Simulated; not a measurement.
## Geometry relaxation of HF

The run: geometry relaxation of HF. Method and program: RKS PBE0-D4/def2-TZVP.

Figures and captions count atoms from 1; the log counts them from 0 in places.

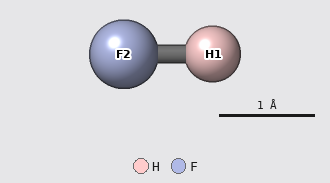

Fig. 1: The starting structure (ball-and-stick view, seen on its broad side; atoms are numbered from 1 in the order of the input).

Summary

```csv
quantity,value
outcome,converged
total energy,−2731.8032 eV
mean-field energy,−2731.8017 eV
dispersion energy,−0.0015 eV
SCF solution under orbital rotations,stable
largest force (length of the vector) at the end,0.001 eV/Å
dipole moment,1.93 D
hardware,"8 threads of Arm Neoverse V2, 23 GiB of memory available, shared host"
peak memory,0.7 GiB
```

Input
```yaml
crystal:
  periodic: [false, false, false]
  atoms:
    - {symbol: H, position_ang: [2.341426, 2.189301, 0.305897]}
    - {symbol: F, position_ang: [2.745649, 2.030211, -0.520379]}
basis:
  gaussian: {orbitals: def2-TZVP}
hamiltonian: {xc: pbe0, dispersion: d4}
relax: {f_tol: 0.005, max_steps: 200}
```

Launched with:
```bash
dft run in.yaml --threads 8 --pin off --events-out ev --progress --plain --max-ram 19148MiB
```

What the program printed
```
Functional definition: PBE0
  name "PBE0"
  cite "Adamo & Barone, J. Chem. Phys. 110, 6158 (1999) doi:10.1063/1.478522"
  cite "Perdew, Burke & Ernzerhof, Phys. Rev. Lett. 77, 3865 (1996) doi:10.1103/PhysRevLett.77.3865"
  parent pbe
  parameter a = 0.25
  parameter kappa = 0.804
  parameter beta = 0.06672455060314922
  exchange = (1 - a)*pbe_x(kappa = kappa, mu = beta*pi^2/3) + a*exact_x
  correlation = pbe_c(beta = beta)
200 factors; their error is unknown
mean field evaluation 1: about -2730.4156 eV, gradient 3.1e1 eV
mean field evaluation 2: about -2729.1092 eV, gradient 4.6e1 eV
mean field evaluation 4: about -2731.7837 eV, gradient 1.3e-1 eV
mean field evaluation 8: about -2731.7964 eV, gradient 1.1e-2 eV
mean field -2731.79637527 eV, -100.3916651131 hartree, gradient 6.9e-6 eV, S^2 0.000000; 0 other end points of the search recorded, 0 dependent functions left out
the calculation of the forces begins
reference -2731.79638391 eV, -100.3916654304 hartree; 5, 5 occupied and 32, 32 virtual orbitals, 200 factors
relax step   1: F+E_penalty+E_count = -2731.79789297 eV  Δ(F+E_penalty+E_count) = +0.000e0 eV  max|allowed force component| = 6.887e-1 eV/Å  Δτ_max = 0.0000 Å  (21 SCF iters, accepted)
these checks for a lower state are left out or cut short: starts, cluster_reference, orbital_swaps, neighbouring_geometries, increment
200 factors; their error is unknown
mean field evaluation 16: about -2731.7888 eV, gradient 1.3e-3 eV
mean field -2731.80146212 eV, -100.3918520515 hartree, gradient 2.5e-5 eV, S^2 0.000000; 0 other end points of the search recorded, 0 dependent functions left out
the calculation of the forces begins
reference -2731.80147060 eV, -100.3918523631 hartree; 5, 5 occupied and 32, 32 virtual orbitals, 200 factors
relax step   2: F+E_penalty+E_count = -2731.80297634 eV  Δ(F+E_penalty+E_count) = -5.083e-3 eV  max|allowed force component| = 1.491e-1 eV/Å  Δτ_max = 0.0053 Å  (25 SCF iters, accepted)
these checks for a lower state are left out or cut short: starts, cluster_reference, orbital_swaps, neighbouring_geometries, increment
200 factors; their error is unknown
mean field -2731.80169970 eV, -100.3918607824 hartree, gradient 2.5e-5 eV, S^2 0.000000; 0 other end points of the search recorded, 0 dependent functions left out
the calculation of the forces begins
reference -2731.80170814 eV, -100.3918610924 hartree; 5, 5 occupied and 32, 32 virtual orbitals, 200 factors
relax step   3: F+E_penalty+E_count = -2731.80321296 eV  Δ(F+E_penalty+E_count) = -2.366e-4 eV  max|allowed force component| = 5.316e-3 eV/Å  Δτ_max = 0.0015 Å  (25 SCF iters, accepted)
these checks for a lower state are left out or cut short: starts, cluster_reference, orbital_swaps, neighbouring_geometries, increment
200 factors; their error is unknown
mean field evaluation 32: about -2731.7890 eV, gradient 2.0e-5 eV
mean field -2731.80169996 eV, -100.3918607918 hartree, gradient 2.5e-5 eV, S^2 0.000000; 0 other end points of the search recorded, 0 dependent functions left out
the calculation of the forces begins
reference -2731.80170840 eV, -100.3918611018 hartree; 5, 5 occupied and 32, 32 virtual orbitals, 200 factors
relax step   4: F+E_penalty+E_count = -2731.80321326 eV  Δ(F+E_penalty+E_count) = -2.918e-7 eV  max|allowed force component| = 7.053e-4 eV/Å  Δτ_max = 0.0001 Å  (25 SCF iters, accepted)
```

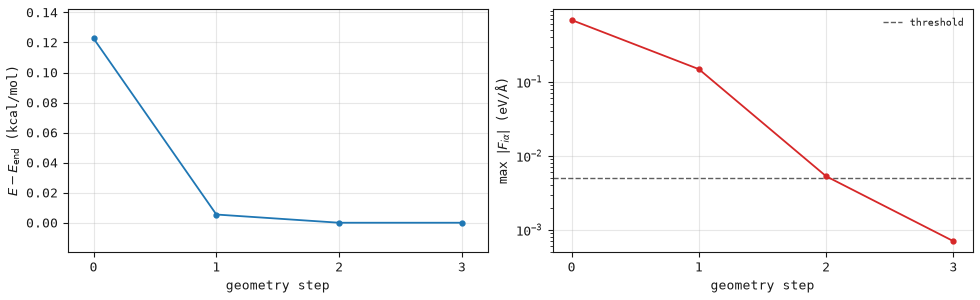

Fig. 2: Progress of the relaxation, step by step (the first geometry is step 0 here and step 1 in the log). The energy falls by 0.12 kcal/mol in 3 geometry steps. Largest force component: 0.69 eV/Å at the start, 0.00071 eV/Å at the end. The largest moves after the best rigid fit, 0.007 Å, are those of H1 and F2. By element the largest moves are F 0.007 Å, H 0.007 Å. Distances before and after: H1–F2 0.934 → 0.920 Å. (Atoms are counted from 1 in the order of the input.)

```
200 factors; their error is unknown
mean field -2731.80169996 eV, -100.3918607918 hartree, gradient 2.5e-5 eV, S^2 0.000000; 1 other end points of the search recorded, 0 dependent functions left out
the calculation of the forces begins
reference -2731.80170840 eV, -100.3918611018 hartree; 5, 5 occupied and 32, 32 virtual orbitals, 200 factors
Total energy: -2731.80322169 eV, -100.3919167145 hartree
Atom 0 at     2.344336     2.188156     0.299948 Å, force     0.000345    -0.000136    -0.000705 eV/Å
Atom 1 at     2.742739     2.031356    -0.514430 Å, force    -0.000345     0.000136     0.000705 eV/Å
Dipole moment:    -0.173565     0.068310     0.354785 e Å
```

Trajectory as extended XYZ (Å, eV, eV/Å), 4 frames, from step=1 to step=4
```
2
Properties=species:S:1:pos:R:3:forces:R:3 step=1 energy=-2731.79789
H     2.3414    2.1893    0.3059    0.3369  -0.1326  -0.6887
F     2.7456    2.0302   -0.5204   -0.3369   0.1326   0.6887
2
Properties=species:S:1:pos:R:3:forces:R:3 step=2 energy=-2731.80298
H     2.3437    2.1884    0.3012    0.0729  -0.0287  -0.1491
F     2.7433    2.0311   -0.5157   -0.0729   0.0287   0.1491
2
Properties=species:S:1:pos:R:3:forces:R:3 step=3 energy=-2731.80321
H     2.3444    2.1881    0.2999   -0.0026   0.0010   0.0053
F     2.7427    2.0314   -0.5144    0.0026  -0.0010  -0.0053
2
Properties=species:S:1:pos:R:3:forces:R:3 step=4 energy=-2731.80321
H     2.3443    2.1882    0.2999    0.0003  -0.0001  -0.0007
F     2.7427    2.0314   -0.5144   -0.0003   0.0001   0.0007
```

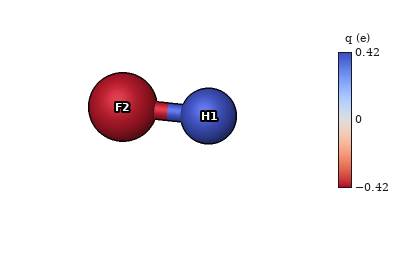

Fig. 3: Mulliken charges, as the colour of each atom (ball-and-stick view, seen at a tilt; atoms are numbered from 1 in the order of the input). By element: H +0.40 and F −0.40 e.
